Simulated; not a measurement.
**Single-point calculation of Ti16NO32 (part 3 of 3)**

The same run, continued: Ti16NO32 (defect cell, 49 atoms in the cell); DFT PBE, scalar-relativistic, plane waves, PAW, spin-polarised; cutoff 420 eV, 2×2×1 k-mesh, Gaussian smearing of 0.05 eV, collinear spins. The structure derives from an entry of the Crystallography Open Database.

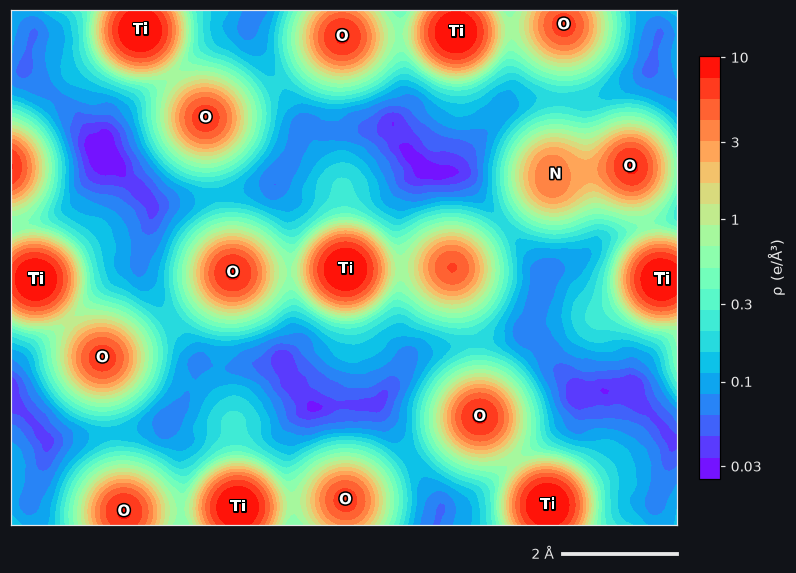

Fig. 1: Valence pseudo-density on the (111) plane of the calculation cell. The section cuts through Ti, O and N sites. N–O (1.32 Å): the density is about 2.7 e/Å³ at the midpoint. Ti–O (1.81 Å): ρ is about 1 e/Å³ halfway. Ti–O (1.90 Å): ρ at the midpoint is about 0.82 e/Å³. Ti–O (1.94 Å): ρ is about 0.73 e/Å³ halfway. Away from the nuclei the density in this plane falls to 0.03 e/Å³ at its lowest. The plotted fields are those of the smooth pseudo-waves, so they aren't physical inside the PAW spheres.

Run time: the run behind this (49 atoms in its input) took 3.3 min (wall time) on 4 threads of Arm Neoverse V1, with a peak memory of 2.7 GiB. The host was shared, so the time is rough. The program was a development build.
